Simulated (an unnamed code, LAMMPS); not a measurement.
## Glassy 83P2O5-17Al2O3 (mol %) (80 atoms): cost and accuracy of settings

One fixed geometry of glassy 83P2O5-17Al2O3 (mol %) (80 atoms) is solved on a ladder of settings. A setting counts as converged where the r.m.s. difference of forces stays under 1 % of the r.m.s. force.

Method: Kohn-Sham DFT, PBE, PAW (set soft_2), plane waves, in the unnamed code.

**1. The starting structure**

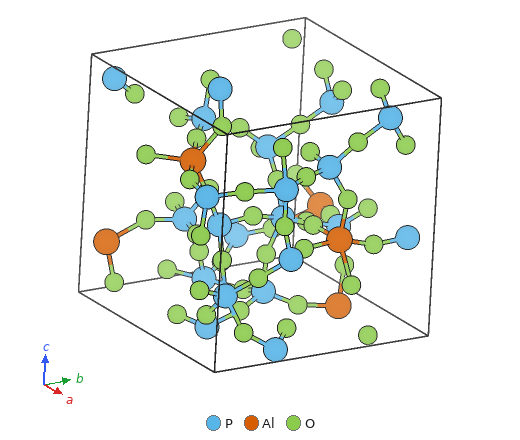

The cell as given, slightly off an axis (phosphorus blue, aluminium orange, oxygen green). Bonds to atoms that aren't drawn are left out. Some periodic images of atoms are drawn too.

The cell holds 80 atoms: 20 P, 4 Al and 56 O. Cell: a = 10.138 Å, b = 10.138 Å, c = 10.138 Å, α = 90.0°, β = 90.0°, γ = 90.0°. 80 atoms (20 P, 4 Al, 56 O) placed at random at 2.43 g/cm³, melted at 4000 K for 10 ps at fixed volume with the Morse and Coulomb pair potential with partial charges (Pedone, Malavasi, Menziani, Cormack and Segre, J. Phys. Chem. B 110, 11780 (2006)). Quenched from 4000 K to 300 K at 6 K/ps and fixed volume, held 10 ps at zero pressure.

What the set-up can't give: The quench rate of 6 K/ps far exceeds what a furnace or splat quench reaches, so expect more defects and frozen-in strain than in a real sample. The starting topology of bonds comes from the classical model, and needn't be the one that DFT or experiment would give. Only the Γ point is sampled in the main run, in a cell whose shortest periodic width is 10 Å.

**2. The classical run that made the cell**

A classical potential makes the cell.

This step: classical MD, Morse and Coulomb pair potential with partial charges (Pedone, Malavasi, Menziani, Cormack and Segre, J. Phys. Chem. B 110, 11780 (2006)) (LAMMPS 22 Jul 2025 - Update 4).

Contents of in.lmp:

```
# melt-quench of P20Al4O56
units metal
atom_style charge
boundary p p p
region box block 0 10.3518 0 10.3518 0 10.3518
create_box 3 box
mass 1 30.9738   # P
mass 2 26.9815   # Al
mass 3 15.9990   # O
create_atoms 1 random 20 650782 NULL overlap 1.5 maxtry 2000
create_atoms 2 random 4 650789 NULL overlap 1.5 maxtry 2000
create_atoms 3 random 56 650796 NULL overlap 1.5 maxtry 2000
pair_style hybrid/overlay pedone 5.5 coul/long 8.0
pair_coeff * * coul/long
pair_coeff 1 3 pedone 0.831326 2.585833 1.800790 1   # P-O
pair_coeff 2 3 pedone 0.361581 1.900442 2.164818 0.9   # Al-O
pair_coeff 3 3 pedone 0.042395 1.379316 3.618701 22   # O-O
set type 1 charge 3
set type 2 charge 1.8
set type 3 charge -1.2
kspace_style pppm 1.0e-4
neigh_modify delay 0 every 1 check yes
thermo_style custom step time temp pe press density
thermo_modify norm yes
timestep 0.002
thermo 100
min_style cg
minimize 1e-4 1e-4 200 2000
reset_timestep 0
velocity all create 4000 650783 mom yes dist gaussian
fix lim all nve/limit 0.05
fix lan all langevin 4000 4000 0.2 650784 zero yes
thermo 500
run 1000 post no
# [... 7 lines left out ...]
fix md all nvt temp 4000 300 0.2
run 308333 post no
unfix md
thermo 1666
fix md all npt temp 300 300 0.2 iso 0 0 2
run 5000 post no
unfix md
write_dump all custom glass.dump id type xs ys zs modify sort id
```

The run is started by

```sh
$ lmp -in in.lmp -log none -nocite
```

Numbers of over 12 decimals in the logs are rounded to 6 here.

What it wrote:

```text
LAMMPS (22 Jul 2025 - Update 4)
Created orthogonal box = (0 0 0) to (10.3518 10.3518 10.3518)
Created 20 atoms
Created 4 atoms
Created 56 atoms
PPPM initialization ...
  G vector (1/distance) = 0.38713754
  grid = 12 12 12
  estimated relative force accuracy = 6.2702023e-05
   Step          Time           Temp          PotEng         Press         Density
         0   0              0             -7.9708759      298418.59      2.430035
        90   0.18           0             -21.495453     -6843.8841      2.430035
Minimization stats:
  Stopping criterion = energy tolerance
  Energy initial, next-to-last, final =
     -7.97087591499762  -21.4939547120484  -21.4954531140657
  Force two-norm initial, final = 290.12027 3.4642986
  Iterations, force evaluations = 90 133
   Step          Time           Temp          PotEng         Press         Density
         0   0              4000          -21.495453      32486.048      2.430035
       500   1              1767.3854     -21.335318     -28407.187      2.430035
      1000   2              1914.823      -21.375648     -2700.8843      2.430035
   Step          Time           Temp          PotEng         Press         Density
      1000   2              1914.823      -21.375648     -2700.8843      2.430035
      1666   3.332          3766.5777     -20.947467      30655.071      2.430035
      2499   4.998          3621.8239     -21.12088      -45502.119      2.430035
      3332   6.664          3989.6329     -21.06636      -28755.938      2.430035
      4165   8.33           4595.9444     -21.150228      29302.281      2.430035
      4998   9.996          3882.915      -21.064305      41276.892      2.430035
      5831   11.662         3524.1045     -21.172464      6541.9212      2.430035
[... 1 line left out ...]
   Step          Time           Temp          PotEng         Press         Density
[... 12 lines left out ...]
   Step          Time           Temp          PotEng         Press         Density
[... 1 line left out ...]
    314874   629.748        306.20453     -21.672115     -22092.143      2.5127079
    316540   633.08         273.89001     -21.674212     -10276.588      2.5754674
    318206   636.412        273.96203     -21.680523      6169.6907      2.5667549
    319333   638.666        283.5537      -21.685329      4630.5285      2.5871357
```

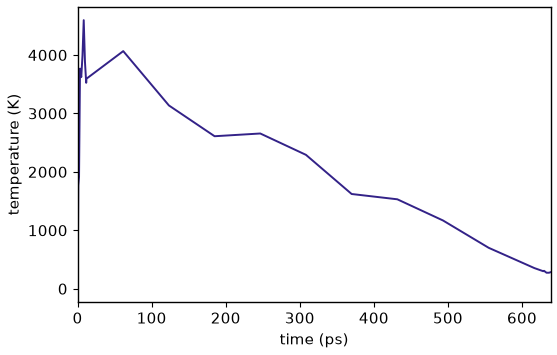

Temperature, plotted against time.

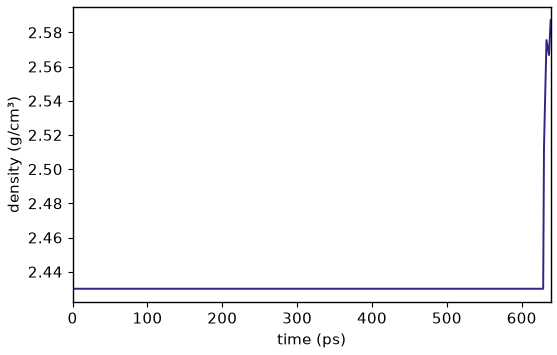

Density against time.

**3. Plane-wave single point**

This run is the reference for what follows, at a cutoff of 420 eV.

Contents of input.yaml:

```yaml
crystal:
  lattice:
    - [10.13788, 0.0, 0.0]
    - [0.0, 10.13788, 0.0]
    - [0.0, 0.0, 10.13788]
  atoms:
    - { symbol: P, position: [0.89564, 0.83352, 0.90719] }
    - { symbol: P, position: [0.94592, 0.36807, 0.40019] }
    - { symbol: P, position: [0.82072, 0.60889, 0.70825] }
    - { symbol: P, position: [0.21219, 0.44798, 0.05966] }
    - { symbol: P, position: [0.04901, 0.69669, 0.14733] }
    - { symbol: P, position: [0.55341, 0.24873, 0.00188] }
    - { symbol: P, position: [0.86927, 0.9634, 0.3748] }
    - { symbol: P, position: [0.31876, 0.64356, 0.6194] }
    - { symbol: P, position: [0.39003, 0.88753, 0.79302] }
    - { symbol: P, position: [0.53273, 0.29483, 0.41695] }
    - { symbol: P, position: [0.2501, 0.38028, 0.75526] }
    - { symbol: P, position: [0.76397, 0.18807, 0.21273] }
    - { symbol: P, position: [0.82021, 0.03899, 0.67019] }
    - { symbol: P, position: [0.95335, 0.32265, 0.70309] }
    - { symbol: P, position: [0.92805, 0.32964, 0.02085] }
    - { symbol: P, position: [0.4749, 0.89597, 0.29867] }
    - { symbol: P, position: [0.15115, 0.01397, 0.94574] }
    - { symbol: P, position: [0.24697, 0.31828, 0.34093] }
    - { symbol: P, position: [0.52411, 0.59749, 0.39747] }
    - { symbol: P, position: [0.51287, 0.53298, 0.09383] }
    - { symbol: Al, position: [0.60688, 0.82743, 0.02025] }
    - { symbol: Al, position: [0.17581, 0.00244, 0.26998] }
    - { symbol: Al, position: [0.51828, 0.16244, 0.70152] }
    - { symbol: Al, position: [0.8357, 0.66448, 0.40032] }
    - { symbol: O, position: [0.12602, 0.13043, 0.85544] }
    - { symbol: O, position: [0.19421, 0.69214, 0.56519] }
    - { symbol: O, position: [0.2811, 0.40436, 0.46646] }
    - { symbol: O, position: [0.10552, 0.35817, 0.7147] }
    - { symbol: O, position: [0.583, 0.65255, 0.04301] }
    - { symbol: O, position: [0.86436, 0.67428, 0.5781] }
    - { symbol: O, position: [0.59448, 0.24126, 0.86001] }
    - { symbol: O, position: [0.76691, 0.86248, 0.98238] }
    - { symbol: O, position: [0.26423, 0.92523, 0.88345] }
    - { symbol: O, position: [0.19218, 0.17127, 0.34186] }
    - { symbol: O, position: [0.23936, 0.40827, 0.91171] }
    - { symbol: O, position: [0.40541, 0.27441, 0.33815] }
    - { symbol: O, position: [0.84195, 0.00454, 0.52004] }
    - { symbol: O, position: [0.5533, 0.97784, 0.38916] }
    - { symbol: O, position: [0.64079, 0.24531, 0.31252] }
    - { symbol: O, position: [0.83698, 0.82633, 0.35598] }
    - { symbol: O, position: [0.50299, 0.85895, 0.88598] }
    - { symbol: O, position: [0.13239, 0.57928, 0.0835] }
    - { symbol: O, position: [0.67225, 0.0509, 0.6924] }
    - { symbol: O, position: [0.88909, 0.17001, 0.69511] }
    - { symbol: O, position: [0.55185, 0.22695, 0.54776] }
    - { symbol: O, position: [0.66063, 0.65265, 0.40479] }
    - { symbol: O, position: [0.29474, 0.52241, 0.70984] }
    - { symbol: O, position: [0.43171, 0.6231, 0.5216] }
    - { symbol: O, position: [0.41571, 0.19538, 0.01647] }
    - { symbol: O, position: [0.95194, 0.32532, 0.54744] }
    - { symbol: O, position: [0.13065, 0.81141, 0.18651] }
    - { symbol: O, position: [0.50437, 0.54171, 0.24672] }
    - { symbol: O, position: [0.33247, 0.94759, 0.29135] }
    - { symbol: O, position: [0.16416, 0.05697, 0.08715] }
    - { symbol: O, position: [0.36789, 0.53247, 0.05371] }
    - { symbol: O, position: [0.79358, 0.04508, 0.2678] }
    - { symbol: O, position: [0.67668, 0.60815, 0.72472] }
    - { symbol: O, position: [0.96042, 0.7408, 0.02939] }
    - { symbol: O, position: [0.53693, 0.8923, 0.15881] }
    - { symbol: O, position: [0.65049, 0.17847, 0.09609] }
    - { symbol: O, position: [0.85896, 0.4843, 0.39845] }
    - { symbol: O, position: [0.54891, 0.44034, 0.43787] }
    - { symbol: O, position: [0.87551, 0.70024, 0.81872] }
    - { symbol: O, position: [0.4115, 0.01034, 0.71543] }
    - { symbol: O, position: [0.35474, 0.28185, 0.72334] }
    - { symbol: O, position: [0.83542, 0.43815, 0.06355] }
    - { symbol: O, position: [0.97246, 0.64222, 0.25928] }
    - { symbol: O, position: [0.46576, 0.74918, 0.34012] }
    - { symbol: O, position: [0.87448, 0.21068, 0.09213] }
    - { symbol: O, position: [0.00987, 0.99006, 0.34509] }
    - { symbol: O, position: [0.92108, 0.31636, 0.86942] }
    - { symbol: O, position: [0.87453, 0.4658, 0.70797] }
    - { symbol: O, position: [0.87104, 0.2684, 0.31118] }
    - { symbol: O, position: [0.56081, 0.39489, 0.05025] }
    - { symbol: O, position: [0.02259, 0.92676, 0.92985] }
    - { symbol: O, position: [0.36467, 0.7622, 0.71048] }
    - { symbol: O, position: [0.0694, 0.36599, 0.06227] }
    - { symbol: O, position: [0.08419, 0.37499, 0.35068] }
    - { symbol: O, position: [0.86789, 0.93135, 0.76828] }
    - { symbol: O, position: [0.25311, 0.39072, 0.19648] }
kpoints:
  mp_grid: { grid: [1, 1, 1] }
hamiltonian:
  xc: pbe
scf:
  occupations: { method: fixed }
output:
  forces: true
  stress: true
  populations: true
  dos:
    method: { smearing: { sigma: 0.15 } }
    de: 0.1
    projected: { site_lists: { Al: [Al], O: [O], P: [P] } }
  eigenvalues: true
  write_density: true
  write_potential: true
  volumetric_format: npy
  elf: true
```

The run is started by

```sh
$ dft run input.yaml --threads 8 --pin off --max-ram 15872MiB --backend cpu --events-out ev --progress --plain --runs-dir out
```

What it wrote:

```text
Engine: dft, aarch64-unknown-linux-gnu
Pseudopotentials: kind: paw
Pseudopotential: P, paw, valence charge 5, recommended cutoff 420 eV (normal), P.paw
Pseudopotential: Al, paw, valence charge 3, recommended cutoff 420 eV (normal), Al.paw
Pseudopotential: O, paw, valence charge 6, recommended cutoff 420 eV (normal), O.paw
[... 5 lines on functional and potentials left out ...]
Crystal: 80 atoms, lattice volume = 1041.937 Å³
Basis set: ecut = 420 eV, 20341 PW (Γ), exchange–correlation on 144×144×144 points (8 copies of the dense FFT grid, shifted against one another)
Bands: 304, of which v1, the nominal top of the filled ones, is band 224 counted from 1 (223 counted from 0)
Symmetry: 1 space group operations
Space group: P1 (ITA 1), of the structure as read, at distance tolerance 1.0e-4 Å
k-points: 1
[... 7 lines on functional and potentials left out ...]
Initial density: superposition of atomic densities (neutral atoms: chi_scale 0, normalization atom), corrected by the library's trained network
Initial wavefunctions: pseudopotential atomic-orbital guess
Functional: x = pbe(κ = 0.804, μ = 0.219515), c = pbe(β = 0.066725)
SCF iter   1: F=—  HF=-49055.723047 eV  |F-HF|=—  |Δ(HF+E_count)|=         —  Δρ=5.94e-3  dr2=4.84e-1  ethr=1.77e-3  ⟨swp⟩=7.0  Hψ=1256  notcnv=0  defer=77
preconditioner: auto → Resta (q_TF=auto, 2.370 Å⁻¹)  ε∞=3.1  [insulator: Δε(μ)=2.074 eV  Ē_g=16.721 eV  n_scr=250 (ndim 8)  ℏωp=24.3 eV  f_vac=0.196  ε∞_Penn≈3.1]
SCF iter   2: F=—  HF=-49055.623420 eV  |F-HF|=—  |Δ(HF+E_count)|=   9.96e-2  Δρ=3.18e-3  dr2=9.16e-2  ethr=1.08e-4  ⟨swp⟩=3.0  Hψ=542  notcnv=0  defer=78
SCF iter   3: F=—  HF=-49055.609737 eV  |F-HF|=—  |Δ(HF+E_count)|=   1.37e-2  Δρ=1.32e-3  dr2=2.83e-2  ethr=2.04e-5  ⟨swp⟩=3.0  Hψ=402  notcnv=0  defer=78
SCF iter   4: F=—  HF=-49055.603345 eV  |F-HF|=—  |Δ(HF+E_count)|=   6.39e-3  Δρ=5.90e-4  dr2=3.55e-3  ethr=6.32e-6  ⟨swp⟩=3.0  Hψ=421  notcnv=0  defer=78
SCF iter   5: F=—  HF=-49055.602761 eV  |F-HF|=—  |Δ(HF+E_count)|=   5.84e-4  Δρ=2.42e-4  dr2=5.88e-4  ethr=7.93e-7  ⟨swp⟩=3.0  Hψ=523  notcnv=0  defer=78
SCF iter   6: F=—  HF=-49055.602746 eV  |F-HF|=—  |Δ(HF+E_count)|=   1.51e-5  Δρ=7.40e-5  dr2=5.39e-5  ethr=1.31e-7  ⟨swp⟩=3.0  Hψ=415  notcnv=0  defer=78
SCF iter   7: F=—  HF=-49055.604480 eV  |F-HF|=—  |Δ(HF+E_count)|=   1.73e-3  Δρ=4.67e-5  dr2=1.87e-5  ethr=1.20e-8  ⟨swp⟩=3.0  Hψ=578  notcnv=0  defer=77
SCF iter   8: F=—  HF=-49055.604479 eV  |F-HF|=—  |Δ(HF+E_count)|=   1.51e-6  Δρ=1.14e-5  dr2=1.24e-6  ethr=4.16e-9  ⟨swp⟩=2.0  Hψ=408  notcnv=0  defer=77
SCF iter   9: F=—  HF=-49055.604479 eV  |F-HF|=—  |Δ(HF+E_count)|=   8.27e-7  Δρ=6.07e-6  dr2=3.15e-7  ethr=2.78e-10  ⟨swp⟩=3.0  Hψ=446  notcnv=0  defer=77
SCF iter  10: F=-49055.604479 eV  HF=-49055.604479 eV  |F-HF|=7.73e-9  |Δ(HF+E_count)|=   2.11e-9  Δρ=2.27e-6  dr2=4.44e-8  ethr=2.23e-11  ⟨swp⟩=29.0  Hψ=3658  notcnv=0
SCF 1 converged in 10 iterations: F = -49055.604479 eV  dr2 = 4.44e-8
  greatest PAW one-centre occupation: 0.877 electrons in one spin orbital (limit 2), on the O atom at site 25 (counted from 0), in its partial waves of l = 0
WARN: The input density's exchange-correlation potential varies sharply where the density is thin. Do not read a vacuum level from v_tot or v_xc, or from such a field of the output density. On a cell that repeats whose density bears no net charge and no dipole along the vacuum's axis use v_es (v_loc + v_h of the components); [...]
SCF converged after 10 iterations
Free energy (F): -49055.604479 eV
Harris-Foulkes:  -49055.604479 eV  (|F-HF|=7.73e-9)
Internal energy: -49055.604479 eV  (E = F + TS)
E sigma→0 (E₀):  -49055.604479 eV
Fermi energy:    4.420830 eV
--- Per-component energies (eV) ---
  E_band       = -2374.209304
  E_kinetic    = 11647.931300
  E_local      = -33302.696419  (includes V_loc(G=0)·N_el)
  E_nonlocal   = 3329.460834
  E_hartree    = 12411.657134
  E_xc         = -5555.057735
  E_vxc        = -6650.566677  (∫ρ·V_xc dr)
  E_paw        = -22153.269645  (= ΣΔE_a)
  E_vpaw       = -2221.792039  (= ΣTr[D̂ρ^β])
  E_aug_tail   = 0.143204  (compensation charges beyond the density's cutoff)
  E_ewald      = -15433.773152
  E_smearing   = -0.000000  (= −TS)
  E_closure    = -0.000000  (closes the sum)
  Σ components = -49055.604479   (vs F -49055.604479, Δ=0.00e0)
--- Forces (eV/Å), atoms counted from 1 ---
  atom   1  P      1.49862342    -1.43299612     0.89206627
  atom   2  P     -0.00165489     0.74400235    -1.37870809
  atom   3  P     -3.04488906     2.24364854    -2.88589672
  atom   4  P     -0.64632359     0.77911587     1.66313673
  atom   5  P     -0.40938352     1.60166200    -0.07291086
  atom   6  P     -5.00568909    -1.84363828    -0.62713118
  atom   7  P      2.34316701     1.24712539    -0.35428585
  atom   8  P     -3.49495976     1.85380742    -2.42867889
  atom   9  P     -0.01069976     1.62013926     2.36435678
  atom  10  P     -0.50959153    -1.70602744    -2.29017967
  atom  11  P      2.38004567    -0.72840405     1.51179086
  atom  12  P     -0.52299198     2.77298893     1.54488859
  atom  13  P     -3.32643932    -1.77226948     1.95219016
  atom  14  P     -2.08168550     1.27994098     2.39381348
[...]
atom  79  O     -0.04162589     0.67749067    -1.94649680
  atom  80  O      1.25453574    -0.50339411    -0.30212326
  max |Σ_I F_I| component: 5.46e-5 eV/Å
--- Stress (GPa, compression-positive) ---
        2.308343       0.680689       1.431457
        0.680691       2.599870      -1.585168
        1.431457      -1.585171      -0.559794
  P = ⅓ Tr σ = 1.4495 GPa (14.495 kbar)
--- Band table (eV) ---
  k-point 0: bands = ["-20.5986", "-20.2483", "-19.9957", "-19.7603", [... 288 levels ...], "13.2580", "13.2980", "13.3491", "13.3719", "13.5056", "13.5683", "13.6036", "13.6632", "13.7477", "13.7834", "13.8063", "13.9291"]
--- Löwdin populations: 80 sites ---
  site symbol       q [e]
     0      P      2.7778
     1      P      2.7219
     2      P      2.7779
[...]
79      O      6.7179
  spilling = 0.017358 (of n_electrons = 448.000000)
```

The job ended after 7.3 s (8 threads of Arm Neoverse V2, shared host; peak memory 1.2 GiB; 51 s of CPU time).

The column dr2 measures how far the density is from self-consistency, as an energy; F and HF (Harris–Foulkes) agree once it is small.

The program notes that the exchange-correlation potential is rough where the density is thin.

Numbers from this run:

```
free energy                                      : -49055.6045 eV
free energy per atom                             : -613.1951 eV/atom
SCF cycles                                       : 10
pressure                                         : 1.449 GPa
r.m.s. force component                           : 1.434 eV/Å
longest force                                    : 6.49 eV/Å
Fermi energy                                     : 4.421 eV
gap (highest filled to lowest empty level) : 1.354 eV
spilling of the projection                       : 0.01736
```

The r.m.s. force component of 1.4 eV/Å and the pressure of 1.4 GPa set the scale for the differences below.

**4. K-mesh 2×2×2**

A denser mesh tests the sampling of the Brillouin zone.

input.yaml, the sections that differ from step 3:

```yaml
kpoints:
  mp_grid: { grid: [2, 2, 2] }
output:
  forces: true
  stress: true
  populations: true
  dos:
    method: { smearing: { sigma: 0.08 } }
    de: 0.1
    projected: { site_lists: { Al: [Al], O: [O], P: [P] } }
  eigenvalues: true
# crystal, hamiltonian, scf: as in step 3
```

What it wrote:

```text
[...]
Crystal: 80 atoms, lattice volume = 1041.937 Å³
Basis set: ecut = 420 eV, 20341 PW (Γ), exchange–correlation on 144×144×144 points (8 copies of the dense FFT grid, shifted against one another)
Bands: 304, of which v1, the nominal top of the filled ones, is band 224 counted from 1 (223 counted from 0)
Symmetry: 1 space group operations
[...]
k-points: 8
[...]
SCF iter   1: F=—  HF=-49055.832384 eV  |F-HF|=—  |Δ(HF+E_count)|=         —  Δρ=5.86e-3  dr2=4.74e-1  ethr=1.77e-3  ⟨swp⟩=6.0  Hψ=10007  notcnv=0  defer=622
[...]
SCF iter   9: F=—  HF=-49055.715307 eV  |F-HF|=—  |Δ(HF+E_count)|=   6.88e-7  Δρ=5.22e-6  dr2=2.41e-7  ethr=2.60e-10  ⟨swp⟩=2.9  Hψ=3640  notcnv=0  defer=624
SCF iter  10: F=-49055.715307 eV  HF=-49055.715307 eV  |F-HF|=6.08e-9  |Δ(HF+E_count)|=   2.04e-8  Δρ=2.08e-6  dr2=3.85e-8  ethr=2.23e-11  ⟨swp⟩=22.8  Hψ=20110  notcnv=0
SCF 1 converged in 10 iterations: F = -49055.715307 eV  dr2 = 3.85e-8
[...]
SCF converged after 10 iterations
Free energy (F): -49055.715307 eV
[...]
Internal energy: -49055.715307 eV  (E = F + TS)
E sigma→0 (E₀):  -49055.715307 eV
Fermi energy:    4.411338 eV
[...]
Σ components = -49055.715307   (vs F -49055.715307, Δ=0.00e0)
--- Forces (eV/Å), atoms counted from 1 ---
  atom   1  P      1.50097527    -1.42734850     0.90731934
  atom   2  P      0.01531534     0.73117313    -1.38488777
  atom   3  P     -3.06887723     2.24401338    -2.89653798
  atom   4  P     -0.64749096     0.78984832     1.66560932
[...]
atom  80  O      1.26119439    -0.50729593    -0.29038353
  max |Σ_I F_I| component: 1.19e-4 eV/Å
--- Stress (GPa, compression-positive) ---
        2.362515       0.676636       1.417913
        0.676638       2.622957      -1.581687
        1.417913      -1.581690      -0.519321
  P = ⅓ Tr σ = 1.4887 GPa (14.887 kbar)
--- Band table (eV; the first three rows and the last of 8) ---
[...]
--- Löwdin populations: 80 sites ---
  site symbol       q [e]
     0      P      2.7779
     1      P      2.7225
     2      P      2.7782
[...]
79      O      6.7179
  spilling = 0.017357 (of n_electrons = 448.000000)
```

Run time: 51 s. Hardware: 8 threads; peak memory 10 GiB.

Forces differ from the reference by 11 meV/Å r.m.s., 0.74 % of their size, within a tolerance of 1 %; the energy by -1.4 meV/atom, the pressure by +0.039 GPa and the gap by +0.011 eV. It took 51 s and 10 cycles; the reference's time can't be set against it, since the two runs asked for unlike analyses.

(Part 1 of 3 ends here.)

[Logs are printed without paths, hosts, clocks, repeated set-up lines and the standing remarks that a program may print on its own settings, such as how far it seeks lower states.]

[Hosts, paths, dates, database ids (printed as entryN), source tags and the programs' standing remarks are cut or masked in the printed files.]
